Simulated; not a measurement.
**Be2C (Fm-3m): converging a phonon calculation**

Wanted: convergence of the phonons of Be2C (Fm-3m) against cost.

Main program and level: unnamed code; DFT PBE, scalar-relativistic, plane waves, PAW; PAW set soft_1.

The database entry behind the starting cell differs from later determinations by our own check (0.1 to 0.3 % short, probably kX units), so it need not match the best structure at ambient conditions.

## 1. The structure

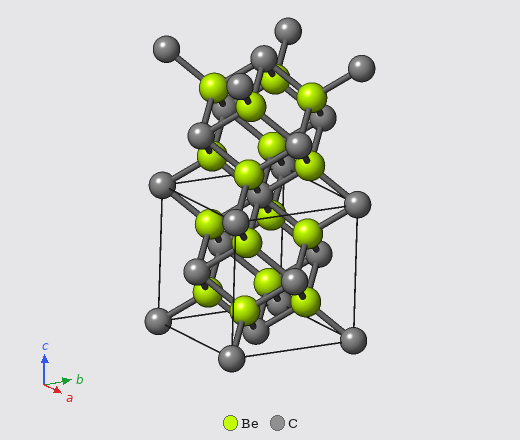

Start, viewed slightly off an axis; beryllium green, carbon grey. 1×1×2 cells are drawn. This picture shows the conventional cell, with its axes. Some periodic images of atoms are drawn too.

## 2. Tight relaxation

Phonons need a cell at rest on their own settings, so the relaxation is repeated with tight tolerances on forces and stress, using the mesh and the filling of the phonon run that follows.

Input file input.yaml:

```yaml
crystal:
  lattice:
    - [0.0, 2.1638806604, 2.1638806604]
    - [2.1638806604, 0.0, 2.1638806604]
    - [2.1638806604, 2.1638806604, 0.0]
  atoms:
    - { symbol: Be, position: [0.25, 0.25, 0.25] }
    - { symbol: Be, position: [0.75, 0.75, 0.75] }
    - { symbol: C, position: [0.0, 0.0, 0.0] }
kpoints:
  mp_grid: { grid: [12, 12, 12] }
hamiltonian:
  xc: pbe
  pseudopotentials: { kind: paw, paw: { folder: soft_1 } }
scf:
  occupations: { method: fixed }
output:
  forces: true
  stress: true
  eigenvalues: true
relax:
  adjacent_minimum: "off"
  f_tol: 0.001
  max_steps: 60
  cell: { stress_tol: 0.01 }
```

Started as:

```sh
$ dft run input.yaml --threads 4 --pin off --max-ram 10240MiB --backend cpu --events-out ev --progress --plain --runs-dir out
```

Numbers of over 12 decimals in the logs are rounded to 6 here.

Output:

```text
Engine: dft, aarch64-unknown-linux-gnu
Pseudopotentials: kind: paw
Pseudopotential: Be, paw, valence charge 2, recommended cutoff 420 eV (normal), soft_1/Be.paw
Pseudopotential: C, paw, valence charge 4, recommended cutoff 420 eV (normal), soft_1/C.paw
Functional definition: PBE
  parameter kappa = 0.804
  parameter beta = 0.066725
  exchange = pbe_x(kappa = kappa, mu = beta*pi^2/3)
[...]
F+E_penalty+E_count = -437.17678983 eV   max|allowed force component| = 3.238e-17 eV/Å   (the final SCF, on the basis selected at the relaxed cell)
  cell:  # Å, volume = 20.2642 Å³
    - [0.0, 2.1638806604, 2.1638806604]
    - [2.1638806604, 0.0, 2.1638806604]
    - [2.1638806604, 2.1638806604, 0.0]
  atoms:
    - { symbol: Be, position: [0.25, 0.25, 0.25] }
    - { symbol: Be, position: [0.750000, 0.750000, 0.750000] }
    - { symbol: C, position: [0.0, 0.0, 0.0] }
[key lines of the parts left out:]
SCF converged after 5 iterations
Free energy (F): -437.176790 eV
Fermi energy:    9.597105 eV
P = ⅓ Tr σ = -0.0045 GPa (-0.045 kbar)
```

It took 0.7 s on 4 threads of Arm Neoverse V2, shared host; peak memory 0.37 GiB; 2.2 s of CPU time.

Little changed from the start: no atom moved by 0.005 Å and no cell edge by 0.1 %.

Numbers from this step:

```
pressure           : -0.004452 GPa
gap on the k-mesh  : 1.172 eV
volume per atom    : 6.755 Å³
direct gap on mesh : 4.143 eV
```

The forces vanish by symmetry and the pressure is -0.004 GPa, within the tolerances set. The cell now holds 6.75 Å³/atom.

## 3. Phonons on a q mesh

Stability and thermal properties need the whole zone. Linear response on a 4×4×4 q mesh gives force constants as far as a supercell of that size would, and the tensors from the zone-centre run are typed in so that the long-range dipole term is interpolated apart.

input.yaml, the sections that differ from step 2:

```yaml
output:
  eigenvalues: true
phonons:
  method: dfpt
  qmesh: [4, 4, 4]
  temperatures: { t_max: 1000, t_step: 50 }
  qpath:
    path:
      - [[0.0, 0.0, 0.0], [0.5, 0.0, 0.5], [0.625, 0.25, 0.625]]
      - [[0.375, 0.375, 0.75], [0.0, 0.0, 0.0], [0.5, 0.5, 0.5], [0.5, 0.25, 0.75], [0.5, 0.0, 0.5]]
    npoints: 10
  non_analytic_term:
    high_frequency_dielectric_tensor: [[6.9736, 0.0, 0.0], [0.0, 6.9736, 0.0], [0.0, 0.0, 6.9736]]
    born_effective_charges:
      - { species: Be, tensor: [[1.54, 0.0, 0.0], [0.0, 1.54, 0.0], [0.0, 0.0, 1.54]] }
      - { species: Be, tensor: [[1.54, 0.0, 0.0], [0.0, 1.54, 0.0], [0.0, 0.0, 1.54]] }
      - { species: C, tensor: [[-3.08, 0.0, 0.0], [0.0, -3.08, 0.0], [0.0, 0.0, -3.08]] }
    source: "zone-centre run at this cell"
# crystal, kpoints, hamiltonian, scf: as in step 2
# relax: removed
```

Output:

```text
Warning: phonons: the dynamical matrix that this run interpolates holds no multipole term above the dipole-dipole one, and a site of this crystal is no centre of inversion, so its interpolated transverse optical and acoustic branches and sound speeds can stay off near Gamma, and the density of states and the thermodynamics with them. What a run solves at a wave vector of phonons.qpoints, Gamma apart, where the deck admits one, is free of this, and under fd what a larger phonons.supercell samples
[...]
Crystal: 3 atoms, lattice volume = 20.264 Å³
Basis set: ecut = 420 eV, 411 PW (Γ), exchange–correlation on 48×48×48 points (8 copies of the dense FFT grid, shifted against one another)
Bands: 8, of which v1, the nominal top of the filled ones, is band 4 counted from 1 (3 counted from 0)
Symmetry: 48 space group operations
k-points: 72 of 1728
[...]
SCF iter   1: F=—  HF=-437.897117 eV  |F-HF|=—  |Δ(HF+E_count)|=         —  Δρ=9.14e-2  dr2=2.27e0  ethr=3.10e-3  ⟨swp⟩=4.8  Hψ=3796  notcnv=0  defer=56
[...]
SCF iter   8: F=-437.176790 eV  HF=-437.176790 eV  |F-HF|=5.68e-14  |Δ(HF+E_count)|=  5.47e-11  Δρ=4.25e-8  dr2=2.95e-13  ethr=1.00e-12  ⟨swp⟩=5.7  Hψ=2430  notcnv=0
SCF 1 converged in 8 iterations: F = -437.176790 eV  dr2 = 2.95e-13
[...]
NSCF: frozen V_eff on 72 k-points
[...]
DFPT response loops at q = (0, 0, 0) (fractional): preconditioner auto → none (the input reference at scf.mixing.eps_inf says where Resta's filter doesn't serve); β = 0.50; Broyden in place of MSR1
[...]
SCF converged after 8 iterations
Free energy (F): -437.176790 eV
[...]
Internal energy: -437.176790 eV  (E = F + TS)
E sigma→0 (E₀):  -437.176790 eV
Fermi energy:    9.597105 eV
[...]
--- Band table (eV; the first three rows and the last of 72) ---
[...]
--- Phonons (Γ-DFPT): 2 representative perturbations + reference (Σ response iterations 7) ---
  ASR residual: 2.459e-5 → 0.000e0 eV/Å²; symmetrization residual: 3.864e-9 eV/Å²
  ASR residual per site (eV/Å²): 5.09e-6 5.09e-6 2.46e-5
  Γ frequencies (cm⁻¹): 0.00 0.00 0.00 634.81 634.81 634.81 695.89 695.89 695.89
--- Phonons (arbitrary-q DFPT): 8 irreducible q on the 4×4×4 mesh ---
  q = [0.0000, 0.0000, 0.0000] (star 1, of the zone-centre solve; hermiticity 7.23e-10, symmetrization 3.41e-15): -0.00 -0.00 0.00 634.81 634.81 634.81 695.89 695.89 695.89
  q = [0.0000, 0.0000, 0.2500] (star 8, 2 solved perturbations on 936 of 1728 k-point pairs; hermiticity 1.45e-8, symmetrization 6.84e-15): 295.93 295.93 431.90 641.64 641.64 658.41 658.41 696.14 912.77
[...]
q = [0.0000, 0.2500, 0.2500] (star 6, 4 solved perturbations in 1608 linear systems a pass and spin channel, the states on 510 of 1728 k-point pairs; hermiticity 5.37e-9, symmetrization 3.32e-15): 289.47 289.47 535.24 574.35 638.16 638.16 700.62 700.62 950.50
[...]
sum rule: each row above includes the acoustic sum rule's correction from the zone centre's row sums; it moved no ω² by more than (0.75 cm⁻¹)²
  mesh force constants: q→R imaginary residual 3.95e-18; ASR residual 2.459e-5 → 0.000e0 eV/Å²; symmetrization residual 2.132e-14 eV/Å²
  interpolated dispersion: 63 rows × 9 modes
  density of states and harmonic sums: on the 28×28×28 q-mesh, interpolated from the force constants of a 4×4×4 supercell (with the dipole–dipole term of supplied tensors)
  largest difference from the sums on the solved wave vectors: F 6.67e-3 eV, S 1.08e-5 and C_V 3.93e-6 eV/K
  zero-point energy: 0.341997 eV/cell   skipped modes (ω ≤ 0): 3   left out of the sums: 1.52e-5 of the cell's modes: C_V's classical limit lies that fraction below 3 k_B per atom; for a crystal, a wire or a layer, F and S can be off by more, and a phonons.interpolated_qmesh denser along its periods is the remedy for the sampling
```

Run time: 47 s. Hardware: 4 threads; peak memory 1.1 GiB.

The column dr2 measures how far the density is from self-consistency, as an energy; F and HF (Harris–Foulkes) agree once it is small.

Numbers from this step:

```
sum-rule residual before enforcement                    : 2.46e-5 eV/Å²
lowest frequency on the path                            : 0 cm⁻¹
point group                                             : m-3m
highest frequency on the path or at a solved wavevector : 961 cm⁻¹
mean frequency                                          : 613 cm⁻¹
Debye temperature (second moment)                       : 1177 K
logarithmic mean frequency                              : 588.4 cm⁻¹
highest optical mode at the zone centre (no LO-TO term) : 695.9 cm⁻¹
lowest optical zone-centre mode                         : 634.8 cm⁻¹
lowest mode on the q mesh (acoustic modes at Γ apart)   : 289.5 cm⁻¹
zero-point energy per atom                              : 114 meV
heat capacity at 300 K                                  : 12.91 J/(mol atoms K)
vibrational entropy at 300 K                            : 6.623 J/(mol atoms K)
```

Frequencies (cm⁻¹) solved at each irreducible wavevector; negative means imaginary. Frequencies by wavevector, by row:

```
q in reciprocal lattice units  star  mode 1  mode 2  mode 3  mode 4  mode 5  mode 6  mode 7  mode 8  mode 9
                        0 0 0     1       0       0       0   634.8   634.8   634.8   695.9   695.9   695.9
                     0 0 0.25     8   295.9   295.9   431.9   641.6   641.6   658.4   658.4   696.1   912.8
                     0 0 -0.5     4   419.3   419.3   601.1   601.1     622   662.4   662.4   790.2   797.2
                  0 0.25 0.25     6   289.5   289.5   535.2   574.4   638.2   638.2   700.6   700.6   950.5
                  0 0.25 -0.5    24   408.6   447.9   486.2   598.9     650   701.9   710.1   729.1   884.6
                 0 0.25 -0.25    12   371.3   477.3   536.7   591.5   606.6   679.3     686   737.4   872.9
                  0 -0.5 -0.5     3   398.9   398.9   416.4     605     605     723     723     772   956.3
              0.25 -0.5 -0.25     6   381.8   438.4   575.4   575.4   647.8   720.3   720.3   800.5   823.6
```

Interpolated from a 4×4×4 q mesh, with the LO-TO term (at Γ the limit along the path; where Γ stands inside the path, tables give the limit on arrival). Phonon branches along the path, in cm⁻¹:

```
    point  branch 1  branch 2  branch 3  branch 4  branch 5  branch 6  branch 7  branch 8  branch 9
        Γ         0         0         0       635       635       696       696       696       928
        X       399       399       416       605       605       723       723       772       956
        U       403       444       483       575       693       711       713       751       881
jump to K       403       444       483       575       693       711       713       751       881
        Γ         0         0         0       635       635       696       696       696       928
        L       419       419       601       601       622       662       662       790       797
        W       382       438       575       575       648       720       720       800       824
        X       399       399       416       605       605       723       723       772       956
```

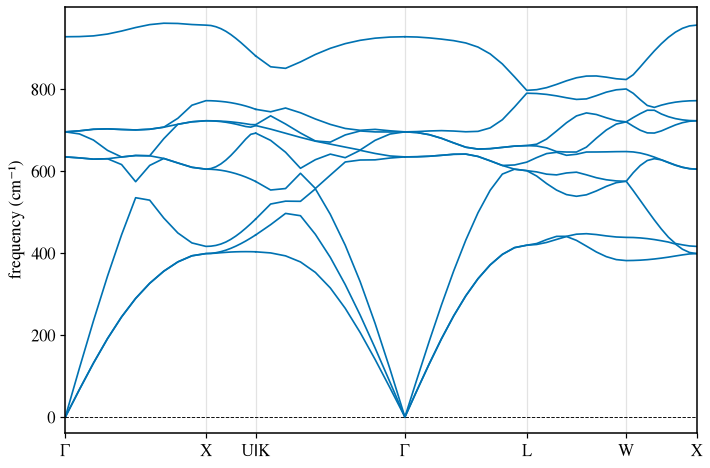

Phonon branches along the path.

Symmetry leaves 8 wavevectors to solve. The lowest mode among them, the acoustic zeros apart, lies at q = (0, 0.25, 0.25) and is real, 289 cm⁻¹.

## 4. Another q mesh, q mesh 2×2×2

The q mesh is changed to 2×2×2, to see how far the force constants must reach.

input.yaml, as its differences from that of step 3:

```diff
@@ -20,3 +20,3 @@
   method: dfpt
-  qmesh: [4, 4, 4]
+  qmesh: [2, 2, 2]
   temperatures: { t_max: 1000, t_step: 50 }
```

Output:

```text
[...]
Crystal: 3 atoms, lattice volume = 20.264 Å³
Basis set: ecut = 420 eV, 411 PW (Γ), exchange–correlation on 48×48×48 points (8 copies of the dense FFT grid, shifted against one another)
Bands: 8, of which v1, the nominal top of the filled ones, is band 4 counted from 1 (3 counted from 0)
Symmetry: 48 space group operations
k-points: 72 of 1728
[...]
SCF iter   1: F=—  HF=-437.897117 eV  |F-HF|=—  |Δ(HF+E_count)|=         —  Δρ=9.14e-2  dr2=2.27e0  ethr=3.10e-3  ⟨swp⟩=4.8  Hψ=3796  notcnv=0  defer=56
[...]
SCF iter   8: F=-437.176790 eV  HF=-437.176790 eV  |F-HF|=5.68e-14  |Δ(HF+E_count)|=  5.47e-11  Δρ=4.25e-8  dr2=2.95e-13  ethr=1.00e-12  ⟨swp⟩=5.7  Hψ=2430  notcnv=0
SCF 1 converged in 8 iterations: F = -437.176790 eV  dr2 = 2.95e-13
[...]
SCF converged after 8 iterations
Free energy (F): -437.176790 eV
[...]
Internal energy: -437.176790 eV  (E = F + TS)
E sigma→0 (E₀):  -437.176790 eV
Fermi energy:    9.597105 eV
[...]
--- Band table (eV; the first three rows and the last of 72) ---
[...]
ASR residual: 2.459e-5 → 0.000e0 eV/Å²; symmetrization residual: 3.864e-9 eV/Å²
  ASR residual per site (eV/Å²): 5.09e-6 5.09e-6 2.46e-5
  Γ frequencies (cm⁻¹): 0.00 0.00 0.00 634.81 634.81 634.81 695.89 695.89 695.89
--- Phonons (arbitrary-q DFPT): 3 irreducible q on the 2×2×2 mesh ---
[...]
interpolated dispersion: 63 rows × 9 modes
[...]
```

It took 7.6 s on 4 threads; peak memory 0.59 GiB; 28 s of CPU time.

Numbers from this step:

| Item | Value |
| --- | --- |
| highest frequency on the path or at a solved wavevector | 956.3 cm⁻¹ |
| mean frequency | 612.1 cm⁻¹ |
| lowest mode on the q mesh (acoustic modes at Γ apart) | 398.9 cm⁻¹ |

Frequencies (cm⁻¹) solved at each irreducible wavevector; negative means imaginary. Frequencies by wavevector, by row:

```csv
q in reciprocal lattice units,star,mode 1,mode 2,mode 3,mode 4,mode 5,mode 6,mode 7,mode 8,mode 9
0 0 0,1,0,0,0,634.8,634.8,634.8,695.9,695.9,695.9
0 0 -0.5,4,419.3,419.3,601.1,601.1,622,662.4,662.4,790.2,797.2
0 -0.5 -0.5,3,398.9,398.9,416.4,605,605,723,723,772,956.3
```

Interpolated from a 2×2×2 q mesh, rough between the solved points, with the LO-TO term (at Γ the limit along the path; where Γ stands inside the path, tables give the limit on arrival). The phonon branches at the labelled points (cm⁻¹):

| point | branch 1 | branch 2 | branch 3 | branch 4 | branch 5 | branch 6 | branch 7 | branch 8 | branch 9 |
| --- | --- | --- | --- | --- | --- | --- | --- | --- | --- |
| Γ | 0 | 0 | 0 | 635 | 635 | 696 | 696 | 696 | 928 |
| X | 399 | 399 | 416 | 605 | 605 | 723 | 723 | 772 | 956 |
| U | 400 | 437 | 497 | 570 | 672 | 717 | 727 | 734 | 898 |
| jump to K | 400 | 437 | 497 | 570 | 672 | 717 | 727 | 734 | 898 |
| Γ | 0 | 0 | 0 | 635 | 635 | 696 | 696 | 696 | 928 |
| L | 419 | 419 | 601 | 601 | 622 | 662 | 662 | 790 | 797 |
| W | 372 | 445 | 574 | 574 | 621 | 697 | 697 | 827 | 858 |
| X | 399 | 399 | 416 | 605 | 605 | 723 | 723 | 772 | 956 |

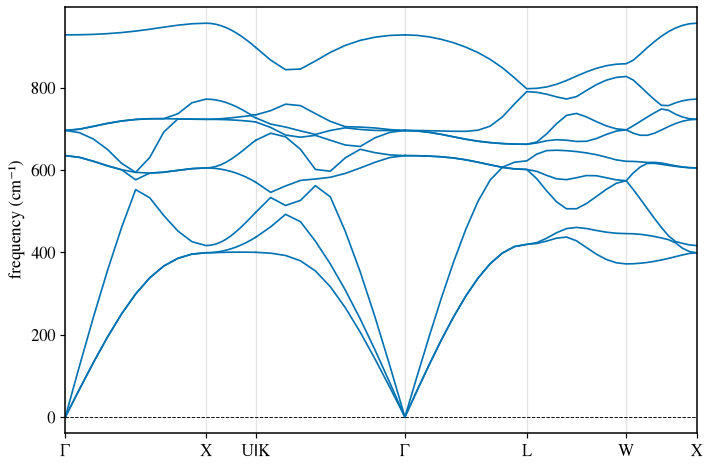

Phonon branches along the path.

The mean frequency is 612.1 cm⁻¹, -0.9 cm⁻¹ against the base run.

On this path the spectrum ends at 956 cm⁻¹ (at X). No branch goes imaginary on this path.

## 5. Another q mesh, q mesh 3×3×3

The q mesh is changed to 3×3×3, to see how far the force constants must reach.

input.yaml, as its differences from that of step 4:

```diff
@@ -20,3 +20,3 @@
   method: dfpt
-  qmesh: [2, 2, 2]
+  qmesh: [3, 3, 3]
   temperatures: { t_max: 1000, t_step: 50 }
```

Output:

```text
[...]
Crystal: 3 atoms, lattice volume = 20.264 Å³
Basis set: ecut = 420 eV, 411 PW (Γ), exchange–correlation on 48×48×48 points (8 copies of the dense FFT grid, shifted against one another)
Bands: 8, of which v1, the nominal top of the filled ones, is band 4 counted from 1 (3 counted from 0)
Symmetry: 48 space group operations
k-points: 72 of 1728
[...]
Fermi energy:    9.597105 eV
[...]
--- Band table (eV; the first three rows and the last of 72) ---
[...]
ASR residual: 2.459e-5 → 0.000e0 eV/Å²; symmetrization residual: 3.864e-9 eV/Å²
  ASR residual per site (eV/Å²): 5.09e-6 5.09e-6 2.46e-5
  Γ frequencies (cm⁻¹): 0.00 0.00 0.00 634.81 634.81 634.81 695.89 695.89 695.89
--- Phonons (arbitrary-q DFPT): 4 irreducible q on the 3×3×3 mesh ---
[...]
interpolated dispersion: 63 rows × 9 modes
[...]
[key lines of the parts left out:]
SCF converged after 8 iterations
Free energy (F): -437.176790 eV
```

Wall time 20 s (4 threads); peak memory 0.78 GiB.

Numbers from this step:

| Property | Result |
| --- | --- |
| highest frequency on the path or at a solved wavevector | 957.1 cm⁻¹ |
| mean frequency | 612.5 cm⁻¹ |
| logarithmic mean frequency | 587.1 cm⁻¹ |
| lowest mode on the q mesh (acoustic modes at Γ apart) | 346.8 cm⁻¹ |
| zero-point energy per atom | 113.9 meV |
| heat capacity at 300 K | 12.93 J/(mol atoms K) |
| vibrational entropy at 300 K | 6.676 J/(mol atoms K) |

The mean frequency is 612.5 cm⁻¹, -0.5 cm⁻¹ against the base run.

(Part 1 of 3 ends here.)

[Logs are printed without paths, hosts, clocks, repeated set-up lines and the standing remarks that a program may print on its own settings, such as how far it seeks lower states.]

[Hosts, paths, dates, database ids (printed as entryN), source tags and the programs' standing remarks are cut or masked in the printed files.]
